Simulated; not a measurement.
# As_F in LiF (Fm-3m), charge +1, part 2 of 2

Wanted: the geometry of As_F at charge +1 in LiF (Fm-3m), and the states that it brings. We take a cell of 54 host atoms with 1 F taken out and 1 As put in.

Plane-wave PAW DFT, PBEsol; relaxation and single points of a defect supercell at fixed charge in a uniform background.

So far: The structure; Relaxing the atoms, PBEsol.

**3. Single point**

Level of this step: plane-wave PAW DFT, PBEsol; single point of a charged defect supercell on the structure relaxed with PBEsol; PAW set soft_1.

The relaxed structure is kept and the sampling changed to a 2×2×2 shifted mesh. This run also reports how far each state near the gap is spread, and the spin density at the nuclei.

The sampling is now a 2×2×2 shifted mesh.

qp1_M3.point/input.yaml reads:

```yaml
crystal:
  checkpoint: "../qp1_M3.relax.run"
  host: checkpoint
total_charge: 1
basis:
  ecutwfc: 420
  xc_grid: 2
hamiltonian:
  xc: pbesol
  pseudopotentials: { kind: paw, paw: { folder: soft_1 }, xc_functional: pbe }
kpoints:
  mp_grid: { grid: [2, 2, 2], shift: [0.5, 0.5, 0.5] }
magnetization:
  spin_polarized: true
  initial_magnetization: 3
  spin_locking: { lock_magnetization: hard }
scf:
  occupations: { method: fermi_dirac, width: 0.01 }
  max_iter: 60
output:
  forces: true
  eigenvalues: true
  charged_corrections:
    epsilon: 2.09
    static_epsilon: 9.46
    defect_position: [0.5, 0.5, 0.5]
  eigenstates: { localisation: true }
  populations: true
  efg: {}
  band_densities: [{ bands: [v1, v1] }, { bands: [c1, c1] }]
  write_density: true
  write_potential: true
  volumetric_format: npy
checkpoint:
  read: "../qp1_M3.relax.run"
  write: "../qp1_M3.point.run"
  compress: false
  write_wavefunctions: false
  write_every: 100000
```

The run is started by

```
> dft run input.yaml --threads 4 --pin off --max-ram 7536MiB --backend cpu --events-out ev --progress --plain --runs-dir out
```

Numbers of over 12 decimals in the logs are rounded to 6 here.

What it wrote:

```text
[...]
crystal.checkpoint: the structure is that of <dir>, a `relax` run, at its step 6: its result, under pbesol at a charge of 1 e; 54 atoms read, 0 with a starting moment; crystal.structure_sha256 for this input is
[...]
Crystal: 54 atoms, lattice volume = 434.138 Å³
Basis set: ecut = 420 eV, 8441 PW (Γ), exchange–correlation on 120×120×120 points (8 copies of the dense FFT grid, shifted against one another)
Bands: 194, of which v1, the nominal top of the filled ones, is band 139 counted from 1 (138 counted from 0)
Symmetry: 1 space group operations
[...]
k-points: 4 of 8 (time reversal used)
[...]
Starting moments: Σ|m| = 3 μB on 54 of 54 sites; this step starts from the density that it was given
[...]
SCF iter   7: F=-31187.229064 eV  HF=-31187.229064 eV  |F-HF|=3.32e-9  |Δ(HF+E_count)|=   9.37e-9  Δρ=6.43e-7 (↑6.43e-7 ↓5.39e-7)  dr2=4.11e-9  dr2_m=1.89e-10  M=3.000 μB ∫|m|=3.064 μB  ethr=1.04e-11  ⟨swp⟩=7.1  Hψ=6967  notcnv=0
SCF 1 converged in 7 iterations: F = -31187.229064 eV  dr2 = 4.11e-9
[...]
SCF converged after 7 iterations
Stability checked in part: among states of this total moment the steps that led to this state did not find it unstable. No probe was made; neither looks for a lower state of another moment (fixed_total_moment; see scf.lower_state_search)
Magnetization: 3.0000 μB (140.0000 up, 137.0000 down)
Absolute magnetization: 3.0512 μB (∫|ρ↑−ρ↓|, with the PAW one-centre terms)
[...]
Per-site moments (μB) at R_I (Å): [(6.380397437047803e-5, 0.795757), (0.000601128, 0.823589), (0.000588422, 0.817477), [... 51 left out ...]
Free energy (F): -31187.229064 eV
[...]
Internal energy: -31187.229064 eV  (E = F + TS)
E sigma→0 (E₀):  -31187.229064 eV
Fermi energy:    5.154844 (↑ 7.714189, ↓ 3.682024) eV
[...]
--- Forces (eV/Å), atoms counted from 1 ---
  atom   1  Li     0.00014268     0.00033542    -0.00033368
  atom   2  F     -0.00026789     0.00063719    -0.00076571
  [... 25 atoms left out ...]
  atom  28  As    -0.00002025     0.00067949     0.00116592
  atom  29  Li     0.01352094     0.00856652    -0.01693180
  atom  30  F     -0.00611190    -0.00729542    -0.00160875
  [... 2 atoms left out ...]
  atom  33  Li     0.01235637    -0.01540957     0.00881150
  atom  34  F     -0.00626510     0.00016075    -0.00503099
  atom  35  Li     0.01525337    -0.01102904    -0.01513314
  [... 9 atoms left out ...]
  atom  45  Li    -0.01644274     0.01088949     0.01418127
  atom  46  F     -0.00171984    -0.00962331    -0.00951187
  atom  47  Li    -0.01268197     0.01520695    -0.00805250
  [... 3 atoms left out ...]
  atom  51  Li    -0.01422256    -0.00739375     0.01551351
  [... 3 atoms left out ...]
  max |Σ_I F_I| component: 5.91e-8 eV/Å
--- PAW observables at the nuclei: V_zz in 10²¹ V/m², potentials from the cell's mean, atoms counted from 1 ---
  [... 54 lines on atoms farther from the defect left out ...]
  atom  28  As V_zz =    +0.014492   η = 0.2002   by run symmetry: allowed
            electrostatic potential = -4510.158963 V   contact ρ = 240935.820920 e/Å³   contact ρ_s (e/Å³): all electrons -2.932785, valence -2.735973
  atom  29  Li V_zz =    +0.009494   η = 0.0559   by run symmetry: allowed
[...]
atom  30  F  V_zz =    -0.841465   η = 0.9766   by run symmetry: allowed
[...]
atom  33  Li V_zz =    +0.009562   η = 0.0833   by run symmetry: allowed
[...]
atom  34  F  V_zz =    -0.842407   η = 0.9742   by run symmetry: allowed
[...]
atom  35  Li V_zz =    +0.009595   η = 0.0794   by run symmetry: allowed
[...]
atom  45  Li V_zz =    +0.009604   η = 0.0572   by run symmetry: allowed
[...]
atom  46  F  V_zz =    -0.839923   η = 0.9812   by run symmetry: allowed
[...]
atom  47  Li V_zz =    +0.009639   η = 0.0872   by run symmetry: allowed
[...]
atom  51  Li V_zz =    +0.009484   η = 0.0660   by run symmetry: allowed
[...]
--- Charged-cell corrections in eV (Makov–Payne, q = +1.000 e, ε = 2.090 of the electrons, 9.460 with the ions) ---
[...]
E_corr1          = +1.314032  (monopole, q²α_M/2εL)
  F Makov-Payne    = n/a  (the rows are of the electrons' constant alone; dft place-levels tells what screens the charge)
[...]
--- Band table (eV; the first three rows and the last of 8) ---
[...]
[... further k-points left out ...]
--- Löwdin populations: 54 sites ---
  site symbol       q [e]    m [muB]
     0     Li      2.2164     0.0005
     1      F      7.7153     0.0008
  [... 25 atoms left out ...]
    27     As     15.0567     2.4733
    28     Li      2.2310     0.0115
    29      F      7.6978     0.0347
  [... 2 atoms left out ...]
    32     Li      2.2310     0.0115
    33      F      7.6979     0.0346
    34     Li      2.2310     0.0115
  [... 9 atoms left out ...]
    44     Li      2.2310     0.0115
    45      F      7.6977     0.0347
    46     Li      2.2310     0.0115
  [... 3 atoms left out ...]
    50     Li      2.2310     0.0115
  [... 3 atoms left out ...]
  spilling = 0.005707 (of n_electrons = 277.000000)
--- Band densities, each state counted as filled ---
  window                                       electrons  max residual (eV)  cut levels
  bands: [v1, v1]                    1.000000 + 1.000000             1.1e-4           2
  bands: [c1, c1]                    1.000000 + 1.000000             1.1e-4           2
```

Run time: 52 s. Hardware: 4 threads of Arm Neoverse V2, shared host; peak memory 2 GiB.

In the SCF lines HF is the Harris–Foulkes energy and dr2 the Hartree energy of the density residual, in eV; the loop may stop once dr2 is under the threshold and the program's other checks hold. Hψ counts applications of the Hamiltonian.

Under PBEsol at a 2×2×2 shifted mesh the largest force component on this structure is 0.03 eV/Å.

States next to the filling edge at the first k-point, on the run's own zero (eigenstates.tsv). The participation number counts the atoms that a state is spread over, of 54; bands count from 0.

```csv
spin,band,energy (eV),occupation,participation,largest share on,share
down,131,1.333,1.00,16.4,F8,0.10
down,132,1.334,1.00,16.3,F36,0.12
down,133,1.357,1.00,18.2,F2,0.09
down,134,1.357,1.00,17.7,F2,0.10
down,135,1.415,1.00,24.8,F20,0.06
down,136,1.415,1.00,24.5,F8,0.07
down,137,6.019,0.00,3.1,As28,0.55
down,138,6.118,0.00,3.1,As28,0.55
down,139,6.119,0.00,3.1,As28,0.55
down,140,11.075,0.00,52.5,Li23,0.02
down,141,11.915,0.00,45.7,F2,0.04
up,134,1.326,1.00,19.5,F2,0.10
up,135,1.393,1.00,22.8,F20,0.08
up,136,1.394,1.00,22.6,F8,0.08
up,137,4.255,1.00,3.3,As28,0.53
up,138,4.372,1.00,3.4,As28,0.52
up,139,4.373,1.00,3.4,As28,0.52
up,140,11.049,0.00,52.8,Li37,0.02
up,141,11.759,0.00,43.4,As28,0.05
up,142,11.992,0.00,37.9,As28,0.06
up,143,11.993,0.00,37.9,As28,0.06
up,144,12.073,0.00,45.7,Li23,0.03
```

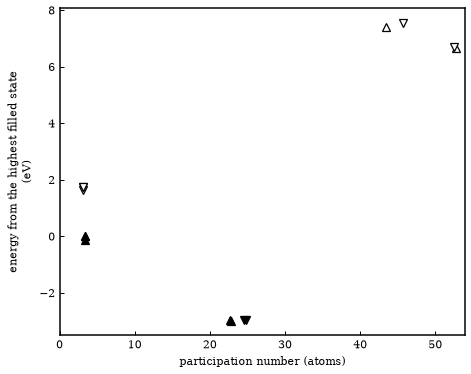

States next to the filling edge at the first k-point: energy against spread. Filled marks are occupied, open marks empty; triangles up and down are the spins.

Under PBEsol at the first k-point of a 2×2×2 shifted mesh, the highest filled state is spin up, spread over 3 of 54 atoms, and the lowest empty one, 1.65 eV above it, is spin down, spread over 3 of 54 atoms.

Löwdin populations of the atoms near the centre, and their excess over far atoms of the same element, which can also hold differences between inequivalent host sites (the log counts sites from 0):

```csv
atom,distance from the centre (Å),electrons,excess
As28,0.01,15.057,-
Li35,2.34,2.231,0.015
Li47,2.34,2.231,0.015
Li51,2.34,2.231,0.015
Li29,2.34,2.231,0.015
Li33,2.34,2.231,0.015
Li45,2.35,2.231,0.015
F30,2.85,7.698,-0.019
```

The largest moments in the atoms' spheres: As28 1.07, F12 0.04, F40 0.04, F24 0.04, F16 0.04, F44 0.04 μB.

Contact couplings A = (2/3) μ0 ge μB gN μN ρs / (2S h), for each element's most abundant magnetic isotope:

```csv
atom,isotope,distance from the centre (Å),contact spin density (e/Å³),A (MHz)
As28,75As,0.01,-2.93,-111.2
F22,19F,2.86,0.338,70.2
F26,19F,2.86,0.337,70.1
F10,19F,2.86,0.337,70.1
F30,19F,2.85,0.337,70.0
F34,19F,2.85,0.337,70.0
F46,19F,2.85,0.337,69.9
F24,19F,2.86,0.336,69.9
F32,19F,2.86,0.336,69.8
F40,19F,2.86,0.336,69.8
```

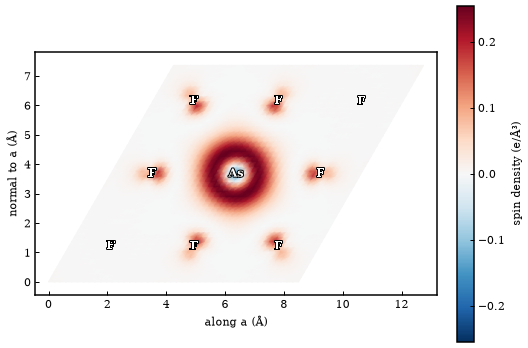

Spin density in the ac plane at fractional y = 0.500, through the centre, with atoms of F and As within 0.45 Å of it.

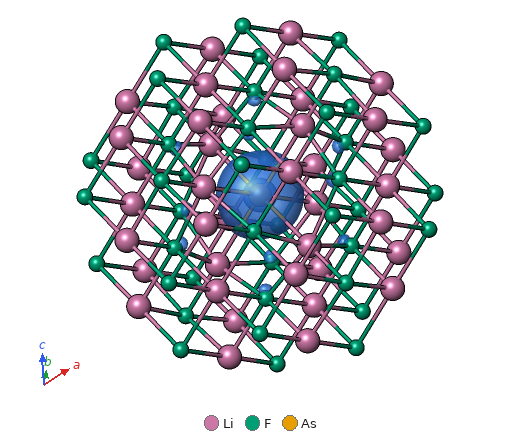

Surface of spin density = 0.13 e/Å³, which holds about 50 % of the integral of its size. Atoms within 5.5 Å of the centre are drawn.

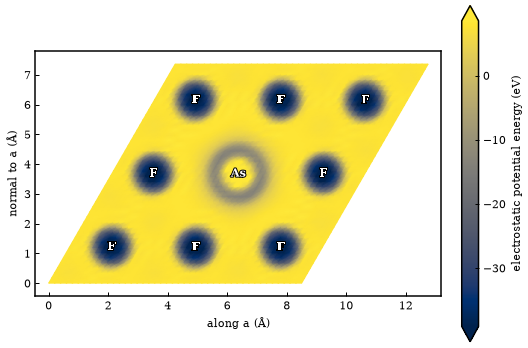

Electrostatic potential energy in the ac plane at fractional y = 0.500, through the centre, with atoms of F and As within 0.45 Å of it. With pseudopotentials it is smooth inside the atoms' cores, unlike the true potential.

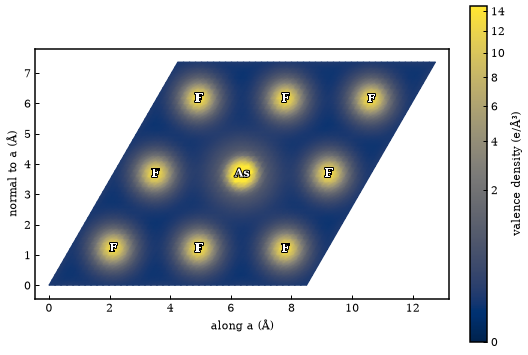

Valence density in the ac plane at fractional y = 0.500, through the centre, with atoms of F and As within 0.45 Å of it. It is the smooth field of the valence electrons, not physical close to the nuclei. The colour scale is stretched toward low values.

From the caveats of place-levels on the PBEsol run of this state at a 2×2×2 shifted mesh, each cut to its opening words:

- charge +1 (3 μB): its alignment with the host at atomic sites is doubtful: the cell is too small to show whether the defect's potential has decayed: take a larger one

**4. What came out**

```
charge                                                                 : +1
total moment                                                           : 3.00 μB, locked in the input
energy gained in the first finished relaxation of this state as set up : 4.96 eV, from the randomly displaced start
largest displacement from the ideal sites                              : 0.34 Å
neighbours of As28                                                     : Li 2.34, Li 2.34, Li 2.34, Li 2.34, Li 2.34, Li 2.34 Å
correction by place-levels, image charge and alignment (PBEsol)        : 0.80 eV
move of As28 off its site                                              : 0.00 Å
highest filled state at the first k-point                              : spin up, spread over 3 of 54 atoms
lowest empty state at the first k-point                                : 1.65 eV above it, spin down, spread over 3 of 54 atoms
largest contact hyperfine coupling                                     : -111 MHz (75As, As28)
```

In words: At charge +1 the cell relaxes by 4.96 eV from its start (a figure that depends in part on that start) in its first finished relaxation; after the last one (PBEsol) atoms stand up to 0.34 Å from the ideal sites; at the first k-point the highest filled state is spread over 3 of 54 atoms and the lowest empty one lies 1.65 eV above it. place-levels (PBEsol) holds charge +1 at 3 μB (lowest) and 1 μB (0.52 eV over the lowest), and puts (+1/0) at 4.25 eV above the valence top, with a gap of 9.06 eV. The energy fell by 4.965 eV from the randomly displaced start; against the sites as typed, Li33 ends farthest off, by 0.34 Å, once the mean shift is taken out. Against a neutral run at the same places, place-levels reads the difference in charge as narrow (0.85 Å where it is widest against the cell, wide from 1.20 Å); the carrier so read can be that of either run. Keep in mind: the images are only 8.5 Å apart; PBEsol makes the gap too small and tends to spread out bound carriers.

[Logs are printed without paths, hosts, clocks, repeated set-up lines and the standing remarks that a program may print on its own settings, such as how far it seeks lower states.]

[Hosts, paths, dates, database ids (printed as entryN), source tags and the programs' standing remarks are cut or masked in the printed files.]

[A defect's name tells the site on which it was built; relaxed atoms can leave that site.]

[For some hosts the program warned that the k-mesh of the response run may be too coarse for force constants and the static dielectric constant; such warnings are not shown here.]
